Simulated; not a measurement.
# SrClF (P4/nmm): the host for defect calculations

Aim: the runs on the perfect crystal SrClF (P4/nmm) that a defect calculation needs first.

Program: an electronic-structure code. Level of theory: plane-wave PAW DFT, LDA; single point of the host's primitive cell on a dense mesh, in the first sound run; inputs show where later runs differ. Results are calculated unless marked as measured.

### Step 1. The starting structure

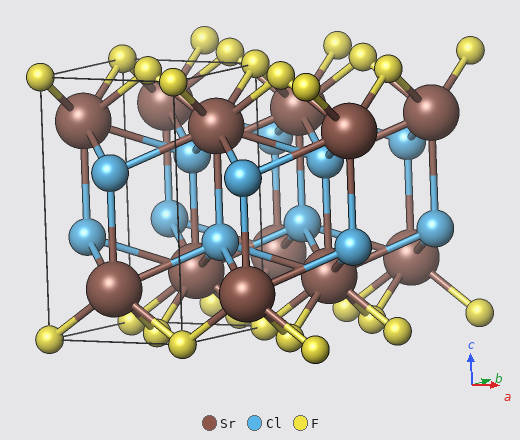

The starting structure, seen slightly off an axis (strontium brown, chlorine blue, fluorine yellow). 2×2×1 cells are drawn. Some periodic images of atoms are drawn too.

### Step 2. Primitive cell on a dense mesh

A dense mesh gives the host's converged energy, against which the supercell's sampling is tested.

The input, dense/input.yaml:

```yaml
crystal:
  lattice:
    - [4.0181288922, 0.0, 0.0]
    - [0.0, 4.0181288922, 0.0]
    - [0.0, 0.0, 6.7982137838]
  atoms:
    - { symbol: Sr, position: [0.0, 0.5, 0.7980587534] }
    - { symbol: Sr, position: [0.5, 0.0, 0.2019412466] }
    - { symbol: Cl, position: [0.5, 0.0, 0.643895258] }
    - { symbol: Cl, position: [0.0, 0.5, 0.356104742] }
    - { symbol: F, position: [0.5, 0.5, 0.0] }
    - { symbol: F, position: [0.0, 0.0, 0.0] }
basis:
  ecutwfc: 420
  xc_grid: 2
hamiltonian:
  xc: lda
kpoints:
  mp_grid: { grid: [7, 7, 4] }
scf:
  occupations: { method: fermi_dirac, width: 0.01 }
  max_iter: 80
```

Launch:

```console
$ dft run input.yaml --threads 4 --pin off --max-ram 7536MiB --backend cpu --events-out ev --progress --plain --runs-dir out
```

Numbers of over 12 decimals in the logs are rounded to 6 here.

The log of the run:

```text
Engine: dft, x86_64-unknown-linux-gnu
Pseudopotentials: kind: paw
Pseudopotential: Sr, paw, valence charge 10, recommended cutoff 420 eV (normal), Sr.paw
Pseudopotential: Cl, paw, valence charge 7, recommended cutoff 420 eV (normal), Cl.paw
Pseudopotential: F, paw, valence charge 7, recommended cutoff 420 eV (normal), F.paw
Functional definition: SPW92
  exchange = slater_x
  correlation = pw_c
Crystal: 6 atoms, lattice volume = 109.760 Å³
Basis set: ecut = 420 eV, 2143 PW (Γ), exchange–correlation on 54×54×96 points (8 copies of the dense FFT grid, shifted against one another)
Bands: 30, of which v1, the nominal top of the filled ones, is band 24 counted from 1 (23 counted from 0)
Symmetry: 16 space group operations
Space group: P4/nmm (ITA 129), of the structure as read, at distance tolerance 4.8e-5 Å
k-points: 30 of 196
Non-local potential: Sr, projectors of the file, l = 0: 3, l = 1: 2, l = 2: 2
Non-local potential: Cl, projectors of the file, l = 0: 2, l = 1: 2, l = 2: 2
Non-local potential: F, projectors of the file, l = 0: 2, l = 1: 2, l = 2: 1
PAW form: soft (Blöchl's): semilocal exchange-correlation on the pseudo side does not see the compensation charge
PAW frozen core: Sr, regenerated for the run's functional, and the local potential with it (the file was generated under x = pbe(κ = 0.804, μ = 0.219515), c = pbe(β = 0.066725))
PAW frozen core: Cl, regenerated for the run's functional, and the local potential with it (the file was generated under x = pbe(κ = 0.804, μ = 0.219515), c = pbe(β = 0.066725))
PAW frozen core: F, regenerated for the run's functional, and the local potential with it (the file was generated under x = pbe(κ = 0.804, μ = 0.219515), c = pbe(β = 0.066725))
PAW one-centre angular grid: Sr, 110 points (default); XC on 64 Gauss nodes
PAW one-centre angular grid: Cl, 110 points (default); XC on 64 Gauss nodes
PAW one-centre angular grid: F, 110 points (default); XC on 64 Gauss nodes
Initial density: superposition of atomic densities (neutral atoms: chi_scale 0, normalization atom), corrected by the library's trained network
Initial wavefunctions: pseudopotential atomic-orbital guess
Functional: x = slater, c = lda
SCF iter   1: F=—  HF=-10578.861037 eV  |F-HF|=—  |Δ(HF+E_count)|=         —  Δρ=1.31e-2  dr2=1.42e-1  ethr=1.77e-3  ⟨swp⟩=9.6  Hψ=5480  notcnv=0
preconditioner: auto → Resta (q_TF=auto, 2.377 Å⁻¹)  ε∞=3.3  [insulator: Δε(μ)=5.391 eV  Ē_g=15.559 eV  σ=0.010 eV  W_gap=1.00  n_scr=20 (ndim 8)  ℏωp=23.5 eV  f_vac=0.000  D(μ)=0.00/eV (n_scr^D=0)  ε∞_Penn≈3.3]
SCF iter   2: F=—  HF=-10578.823210 eV  |F-HF|=—  |Δ(HF+E_count)|=   3.78e-2  Δρ=4.47e-3  dr2=1.21e-2  ethr=2.95e-4  ⟨swp⟩=2.5  Hψ=1962  notcnv=0  defer=40
SCF iter   3: F=—  HF=-10578.820518 eV  |F-HF|=—  |Δ(HF+E_count)|=   2.69e-3  Δρ=1.99e-3  dr2=3.09e-3  ethr=2.52e-5  ⟨swp⟩=3.0  Hψ=1443  notcnv=0  defer=13
automatic band count: iteration 3 solves 29 bands in place of 30: the levels show a gap, and the empty bands left out lie too high to hold charge; the band table lists the bands solved (type scf.n_extra_bands for more)
SCF iter   4: F=—  HF=-10578.819810 eV  |F-HF|=—  |Δ(HF+E_count)|=   7.08e-4  Δρ=3.50e-4  dr2=7.36e-5  ethr=6.43e-6  ⟨swp⟩=3.0  Hψ=1457  notcnv=0  defer=13
SCF iter   5: F=—  HF=-10578.819814 eV  |F-HF|=—  |Δ(HF+E_count)|=   3.47e-6  Δρ=5.51e-5  dr2=2.02e-6  ethr=1.53e-7  ⟨swp⟩=2.9  Hψ=1654  notcnv=0  defer=13
SCF iter   6: F=—  HF=-10578.819815 eV  |F-HF|=—  |Δ(HF+E_count)|=   1.03e-6  Δρ=1.54e-5  dr2=2.28e-7  ethr=4.21e-9  ⟨swp⟩=2.0  Hψ=1526  notcnv=0  defer=13
SCF iter   7: F=-10578.819815 eV  HF=-10578.819815 eV  |F-HF|=1.06e-10  |Δ(HF+E_count)|=   6.04e-8  Δρ=2.33e-6  dr2=5.48e-9  ethr=2.29e-10  ⟨swp⟩=3.0  Hψ=2042  notcnv=0
SCF 1 converged in 7 iterations: F = -10578.819815 eV  dr2 = 5.48e-9
  greatest PAW one-centre occupation: 0.987 electrons in one spin orbital (limit 2), on the Sr atom at site 1 (counted from 0), in its partial waves of l = 0
SCF converged after 7 iterations
Free energy (F): -10578.819815 eV
Harris-Foulkes:  -10578.819815 eV  (|F-HF|=1.06e-10)
Internal energy: -10578.819815 eV  (E = F + TS)
E sigma→0 (E₀):  -10578.819815 eV
Fermi energy:    7.907204 eV
--- Per-component energies (eV) ---
  E_band       = -217.681674
  E_kinetic    = 1230.202533
  E_local      = -2982.673633  (includes V_loc(G=0)·N_el)
  E_nonlocal   = 624.554823
  E_hartree    = 951.078745
  E_xc         = -715.343043
  E_vxc        = -774.167653  (∫ρ·V_xc dr)
  E_paw        = -6820.108708  (= ΣΔE_a)
  E_vpaw       = -217.758172  (= ΣTr[D̂ρ^β])
  E_aug_tail   = 0.004270  (compensation charges beyond the density's cutoff)
  E_ewald      = -2867.730559
  E_core_change = 1.195758  (= ΣΔE_core)
  E_smearing   = -0.000000  (= −TS)
  E_closure    = -0.000000  (closes the sum)
  Σ components = -10578.819815   (vs F -10578.819815, Δ=0.00e0)
```

Elapsed: 1.4 s, on 4 threads of Intel Xeon Platinum 8259CL at 2.50GHz (Skylake/Cascade Lake), shared host; peak memory 0.65 GiB; 4.9 s of CPU time.

The column dr2 measures how far the density is from self-consistency, as an energy; F and HF (Harris–Foulkes) agree once it is small.

### Step 3. Self-consistent run

This step: plane-wave PAW DFT, LDA; single point of the defect-free supercell, a test of its k-points.

System of this step: SrClF (P4/nmm). The cell holds 48 atoms: 16 Sr, 16 Cl and 16 F. Its edges and angles: a = 8.036 Å, b = 8.036 Å, c = 13.596 Å, α = 90.0°, β = 90.0°, γ = 90.0°.

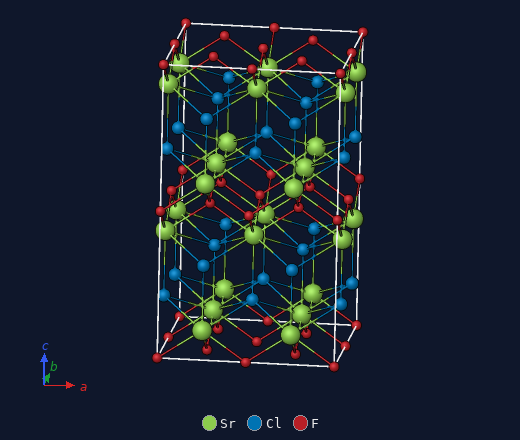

The cell of this step (strontium green, chlorine blue, fluorine red). Some periodic images of atoms are drawn too.

The input, pristine.sampling/input.yaml:

```yaml
crystal:
  lattice:
    - [8.0362577843, 0.0, 0.0]
    - [0.0, 8.0362577843, 0.0]
    - [0.0, 0.0, 13.5964275676]
  atoms:
    - { symbol: Sr, position: [0.0, 0.25, 0.3990293767] }
    - { symbol: Sr, position: [0.25, 0.0, 0.1009706233] }
    - { symbol: Cl, position: [0.25, 0.0, 0.321947629] }
    - { symbol: Cl, position: [0.0, 0.25, 0.178052371] }
    - { symbol: F, position: [0.25, 0.25, 0.0] }
    - { symbol: F, position: [0.0, 0.0, 0.0] }
    - { symbol: Sr, position: [0.0, 0.25, 0.8990293767] }
    - { symbol: Sr, position: [0.25, 0.0, 0.6009706233] }
    - { symbol: Cl, position: [0.25, 0.0, 0.821947629] }
    - { symbol: Cl, position: [0.0, 0.25, 0.678052371] }
    - { symbol: F, position: [0.25, 0.25, 0.5] }
    - { symbol: F, position: [0.0, 0.0, 0.5] }
    - { symbol: Sr, position: [0.0, 0.75, 0.3990293767] }
    - { symbol: Sr, position: [0.25, 0.5, 0.1009706233] }
    - { symbol: Cl, position: [0.25, 0.5, 0.321947629] }
    - { symbol: Cl, position: [0.0, 0.75, 0.178052371] }
    - { symbol: F, position: [0.25, 0.75, 0.0] }
    - { symbol: F, position: [0.0, 0.5, 0.0] }
    - { symbol: Sr, position: [0.0, 0.75, 0.8990293767] }
    - { symbol: Sr, position: [0.25, 0.5, 0.6009706233] }
    - { symbol: Cl, position: [0.25, 0.5, 0.821947629] }
    - { symbol: Cl, position: [0.0, 0.75, 0.678052371] }
    - { symbol: F, position: [0.25, 0.75, 0.5] }
    - { symbol: F, position: [0.0, 0.5, 0.5] }
    - { symbol: Sr, position: [0.5, 0.25, 0.3990293767] }
    - { symbol: Sr, position: [0.75, 0.0, 0.1009706233] }
    - { symbol: Cl, position: [0.75, 0.0, 0.321947629] }
    - { symbol: Cl, position: [0.5, 0.25, 0.178052371] }
    - { symbol: F, position: [0.75, 0.25, 0.0] }
    - { symbol: F, position: [0.5, 0.0, 0.0] }
    - { symbol: Sr, position: [0.5, 0.25, 0.8990293767] }
    - { symbol: Sr, position: [0.75, 0.0, 0.6009706233] }
    - { symbol: Cl, position: [0.75, 0.0, 0.821947629] }
    - { symbol: Cl, position: [0.5, 0.25, 0.678052371] }
    - { symbol: F, position: [0.75, 0.25, 0.5] }
    - { symbol: F, position: [0.5, 0.0, 0.5] }
    - { symbol: Sr, position: [0.5, 0.75, 0.3990293767] }
    - { symbol: Sr, position: [0.75, 0.5, 0.1009706233] }
    - { symbol: Cl, position: [0.75, 0.5, 0.321947629] }
    - { symbol: Cl, position: [0.5, 0.75, 0.178052371] }
    - { symbol: F, position: [0.75, 0.75, 0.0] }
    - { symbol: F, position: [0.5, 0.5, 0.0] }
    - { symbol: Sr, position: [0.5, 0.75, 0.8990293767] }
    - { symbol: Sr, position: [0.75, 0.5, 0.6009706233] }
    - { symbol: Cl, position: [0.75, 0.5, 0.821947629] }
    - { symbol: Cl, position: [0.5, 0.75, 0.678052371] }
    - { symbol: F, position: [0.75, 0.75, 0.5] }
    - { symbol: F, position: [0.5, 0.5, 0.5] }
basis:
  ecutwfc: 420
  xc_grid: 2
hamiltonian:
  xc: lda
kpoints:
  mp_grid: { grid: [1, 1, 1] }
scf:
  occupations: { method: fermi_dirac, width: 0.01 }
  max_iter: 80
```

The log of the run:

```text
[...]
Crystal: 48 atoms, lattice volume = 878.077 Å³
Basis set: ecut = 420 eV, 17213 PW (Γ), exchange–correlation on 108×108×192 points (8 copies of the dense FFT grid, shifted against one another)
Bands: 240, of which v1, the nominal top of the filled ones, is band 192 counted from 1 (191 counted from 0)
Symmetry: 128 space group operations
[...]
k-points: 1
[...]
SCF iter   1: F=—  HF=-84630.111918 eV  |F-HF|=—  |Δ(HF+E_count)|=         —  Δρ=1.32e-2  dr2=1.12e0  ethr=1.77e-3  ⟨swp⟩=8.0  Hψ=1266  notcnv=0  defer=26
[...]
SCF iter   7: F=-84629.802751 eV  HF=-84629.802751 eV  |F-HF|=1.93e-8  |Δ(HF+E_count)|=   1.47e-7  Δρ=2.91e-6  dr2=5.87e-8  ethr=2.29e-10  ⟨swp⟩=3.0  Hψ=514  notcnv=0
SCF 1 converged in 7 iterations: F = -84629.802751 eV  dr2 = 5.87e-8
[...]
SCF converged after 7 iterations
Free energy (F): -84629.802751 eV
[...]
Internal energy: -84629.802751 eV  (E = F + TS)
E sigma→0 (E₀):  -84629.802751 eV
Fermi energy:    7.923778 eV
[...]
```

It took 3.3 s on 4 threads; peak memory 1.1 GiB.

This step gave:

* energy over dense mesh: 0.01575 eV/atom

### Step 4. Defect free supercell relaxed from its symmetric sites

This cell, the one that will hold the defects, is built from the relaxed host. Its coarser k-points can move the atoms a little, so it is relaxed from the symmetric sites, as the reference for the test of stability.

This step: plane-wave PAW DFT, LDA; relaxation of the defect-free supercell from its symmetric sites.

pristine.symmetric/input.yaml, as its differences from pristine.sampling/input.yaml of step 3:

```diff
@@ -64 +64,12 @@
   max_iter: 80
+output:
+  forces: true
+relax:
+  f_tol: 0.01
+  max_steps: 60
+  escape_saddle: false
+checkpoint:
+  write: "../pristine.symmetric.run"
+  compress: false
+  write_wavefunctions: false
+  write_every: 100000
```

The log of the run:

```text
[... repeated set-up lines and file paths are left out, and long positions are rounded to six places ...]
[...]
Crystal: 48 atoms, lattice volume = 878.077 Å³
Basis set: ecut = 420 eV, 17213 PW (Γ), exchange–correlation on 108×108×192 points (8 copies of the dense FFT grid, shifted against one another)
Bands: 240, of which v1, the nominal top of the filled ones, is band 192 counted from 1 (191 counted from 0)
Symmetry: 128 space group operations
[...]
k-points: 1
[...]
SCF iter   1: F=—  HF=-84630.111916 eV  |F-HF|=—  |Δ(HF+E_count)|=         —  Δρ=1.32e-2  dr2=1.12e0  ethr=1.77e-3  ⟨swp⟩=8.0  Hψ=1266  notcnv=0  defer=26
[...]
SCF iter   7: F=-84629.802751 eV  HF=-84629.802751 eV  |F-HF|=2.19e-8  |Δ(HF+E_count)|=   1.14e-7  Δρ=2.96e-6  dr2=6.13e-8  ethr=6.51e-10  ⟨swp⟩=4.0  Hψ=724  notcnv=0
SCF 1 converged in 7 iterations: F = -84629.802751 eV  dr2 = 6.13e-8
[...]
relax step   1: F+E_penalty+E_count = -84629.80275109 eV  Δ(F+E_penalty+E_count) = +0.000e0 eV  max|allowed force component| = 3.227e-2 eV/Å  Δτ_max = 0.0000 Å  (7 SCF iters, dr2 threshold 2.50e-6 eV, accepted)
[... the SCF cycles and remarks between the steps are left out from here to the last step ...]
relax step   2: F+E_penalty+E_count = -84629.80299860 eV  Δ(F+E_penalty+E_count) = -2.475e-4 eV  max|allowed force component| = 2.508e-2 eV/Å  Δτ_max = 0.0053 Å  (6 SCF iters, accepted)
SCF iter   1: F=—  HF=-84629.802321 eV  |F-HF|=—  |Δ(HF+E_count)|=         —  Δρ=2.26e-4  dr2=7.84e-4  ethr=2.46e-6  ⟨swp⟩=5.0  Hψ=503  notcnv=0  defer=44
[...]
SCF iter   5: F=-84629.803618 eV  HF=-84629.803618 eV  |F-HF|=1.37e-8  |Δ(HF+E_count)|=   2.51e-7  Δρ=2.32e-6  dr2=5.46e-8  ethr=2.60e-11  ⟨swp⟩=3.0  Hψ=956  notcnv=0
SCF 3 converged in 5 iterations: F = -84629.803618 eV  dr2 = 5.46e-8
relax step   3: F+E_penalty+E_count = -84629.80361829 eV  Δ(F+E_penalty+E_count) = -6.197e-4 eV  max|allowed force component| = 2.665e-4 eV/Å  Δτ_max = 0.0023 Å  (5 SCF iters, accepted)
NSCF: frozen V_eff on 1 k-points
the band table was solved once a step of the walk had ended and its energy, with any forces and stress, was formed, with the checks that follow a solve (1119 applications of the Hamiltonian). They found nothing against the state; [...]
SCF converged after 5 iterations
Free energy (F): -84629.803618 eV
[...]
Internal energy: -84629.803618 eV  (E = F + TS)
E sigma→0 (E₀):  -84629.803618 eV
Fermi energy:    7.914254 eV
[...]
--- Forces (eV/Å), atoms counted from 1 ---
  atom   1  Sr     0.00000000    -0.00000000    -0.00018981
  atom   2  Sr     0.00000000    -0.00000000     0.00018981
  atom   3  Cl    -0.00000000     0.00000000    -0.00026646
  atom   4  Cl     0.00000000     0.00000000     0.00026646
  atom   5  F     -0.00000000    -0.00000000     0.00000000
  atom   6  F     -0.00000000    -0.00000000    -0.00000000
  atom   7  Sr     0.00000000    -0.00000000    -0.00018981
  atom   8  Sr     0.00000000    -0.00000000     0.00018981
  atom   9  Cl    -0.00000000     0.00000000    -0.00026646
  atom  10  Cl     0.00000000     0.00000000     0.00026646
  atom  11  F     -0.00000000    -0.00000000    -0.00000000
  atom  12  F     -0.00000000    -0.00000000    -0.00000000
  atom  13  Sr     0.00000000    -0.00000000    -0.00018981
  atom  14  Sr     0.00000000     0.00000000     0.00018981
  atom  15  Cl    -0.00000000     0.00000000    -0.00026646
  atom  16  Cl     0.00000000     0.00000000     0.00026646
  atom  17  F      0.00000000    -0.00000000     0.00000000
  atom  18  F     -0.00000000    -0.00000000    -0.00000000
  atom  19  Sr     0.00000000    -0.00000000    -0.00018981
  atom  20  Sr     0.00000000     0.00000000     0.00018981
  atom  21  Cl    -0.00000000     0.00000000    -0.00026646
  atom  22  Cl     0.00000000     0.00000000     0.00026646
  atom  23  F      0.00000000    -0.00000000     0.00000000
  atom  24  F     -0.00000000    -0.00000000    -0.00000000
  atom  25  Sr    -0.00000000    -0.00000000    -0.00018981
  atom  26  Sr    -0.00000000    -0.00000000     0.00018981
  atom  27  Cl    -0.00000000     0.00000000    -0.00026646
  atom  28  Cl     0.00000000     0.00000000     0.00026646
  atom  29  F     -0.00000000    -0.00000000    -0.00000000
  atom  30  F     -0.00000000    -0.00000000    -0.00000000
  atom  31  Sr    -0.00000000    -0.00000000    -0.00018981
  atom  32  Sr     0.00000000    -0.00000000     0.00018981
  atom  33  Cl    -0.00000000     0.00000000    -0.00026646
  atom  34  Cl     0.00000000     0.00000000     0.00026646
  atom  35  F      0.00000000    -0.00000000     0.00000000
  atom  36  F     -0.00000000    -0.00000000    -0.00000000
  atom  37  Sr     0.00000000    -0.00000000    -0.00018981
  atom  38  Sr     0.00000000    -0.00000000     0.00018981
  atom  39  Cl    -0.00000000     0.00000000    -0.00026646
  atom  40  Cl     0.00000000     0.00000000     0.00026646
  atom  41  F     -0.00000000    -0.00000000    -0.00000000
  atom  42  F     -0.00000000    -0.00000000     0.00000000
  atom  43  Sr    -0.00000000    -0.00000000    -0.00018981
  atom  44  Sr     0.00000000    -0.00000000     0.00018981
  atom  45  Cl    -0.00000000     0.00000000    -0.00026646
  atom  46  Cl     0.00000000     0.00000000     0.00026646
  atom  47  F     -0.00000000    -0.00000000    -0.00000000
  atom  48  F     -0.00000000    -0.00000000    -0.00000000
  max |Σ_I F_I| component: 7.05e-19 eV/Å
--- Band table (eV) ---
[...]
--- Relaxed structure (3 steps of the walk, 3 accepted, 0 SCFs on fresh bases) ---
  F+E_penalty+E_count = -84629.80361829 eV   max|allowed force component| = 2.665e-4 eV/Å
  atoms:
    - { symbol: Sr, position: [0, 0.25, 0.398812] }
    - { symbol: Sr, position: [0.25, 0, 0.101188] }
    - { symbol: Cl, position: [0.25, 0, 0.322057] }
    - { symbol: Cl, position: [0, 0.25, 0.177943] }
    - { symbol: F, position: [0.25, 0.25, 0] }
    - { symbol: F, position: [0, 0, 0] }
    - { symbol: Sr, position: [0, 0.25, 0.898812] }
    - { symbol: Sr, position: [0.25, 0, 0.601188] }
    - { symbol: Cl, position: [0.25, 0, 0.822057] }
    - { symbol: Cl, position: [0, 0.25, 0.677943] }
    - { symbol: F, position: [0.25, 0.25, 0.500000] }
    - { symbol: F, position: [0, 0, 0.500000] }
    - { symbol: Sr, position: [0, 0.750000, 0.398812] }
    - { symbol: Sr, position: [0.25, 0.5, 0.101188] }
    - { symbol: Cl, position: [0.25, 0.5, 0.322057] }
    - { symbol: Cl, position: [0, 0.750000, 0.177943] }
    - { symbol: F, position: [0.25, 0.750000, 0] }
    - { symbol: F, position: [0, 0.5, 0] }
    - { symbol: Sr, position: [0, 0.750000, 0.898812] }
    - { symbol: Sr, position: [0.25, 0.5, 0.601188] }
    - { symbol: Cl, position: [0.25, 0.5, 0.822057] }
    - { symbol: Cl, position: [0, 0.750000, 0.677943] }
    - { symbol: F, position: [0.25, 0.750000, 0.500000] }
    - { symbol: F, position: [0, 0.5, 0.500000] }
    - { symbol: Sr, position: [0.5, 0.25, 0.398812] }
    - { symbol: Sr, position: [0.750000, 0, 0.101188] }
    - { symbol: Cl, position: [0.750000, 0, 0.322057] }
    - { symbol: Cl, position: [0.5, 0.25, 0.177943] }
    - { symbol: F, position: [0.750000, 0.25, 0] }
    - { symbol: F, position: [0.5, 0, 0] }
    - { symbol: Sr, position: [0.5, 0.25, 0.898812] }
    - { symbol: Sr, position: [0.750000, 0, 0.601188] }
    - { symbol: Cl, position: [0.750000, 0, 0.822057] }
    - { symbol: Cl, position: [0.5, 0.25, 0.677943] }
    - { symbol: F, position: [0.750000, 0.25, 0.500000] }
    - { symbol: F, position: [0.5, 0, 0.500000] }
    - { symbol: Sr, position: [0.5, 0.750000, 0.398812] }
    - { symbol: Sr, position: [0.750000, 0.5, 0.101188] }
    - { symbol: Cl, position: [0.750000, 0.5, 0.322057] }
    - { symbol: Cl, position: [0.5, 0.750000, 0.177943] }
    - { symbol: F, position: [0.750000, 0.750000, 0] }
    - { symbol: F, position: [0.5, 0.5, 0] }
    - { symbol: Sr, position: [0.5, 0.750000, 0.898812] }
    - { symbol: Sr, position: [0.750000, 0.5, 0.601188] }
    - { symbol: Cl, position: [0.750000, 0.5, 0.822057] }
    - { symbol: Cl, position: [0.5, 0.750000, 0.677943] }
    - { symbol: F, position: [0.750000, 0.750000, 0.500000] }
    - { symbol: F, position: [0.5, 0.5, 0.500000] }
```

Wall time 12 s (4 threads); peak memory 1.1 GiB.

Hardly anything moved in the relaxation; the energy changed by under 0.2 meV an atom.

(Part 1 of 2 ends here.)

[Logs are printed without paths, hosts, clocks, repeated set-up lines and the standing remarks that a program may print on its own settings, such as how far it seeks lower states.]

[Hosts, paths, dates, database ids (printed as entryN), source tags and the programs' standing remarks are cut or masked in the printed files.]

[Runs of the host that timed out are not shown.]

[For some hosts the program warned that the k-mesh of the response run may be too coarse for force constants and the static dielectric constant; such warnings are not always shown.]
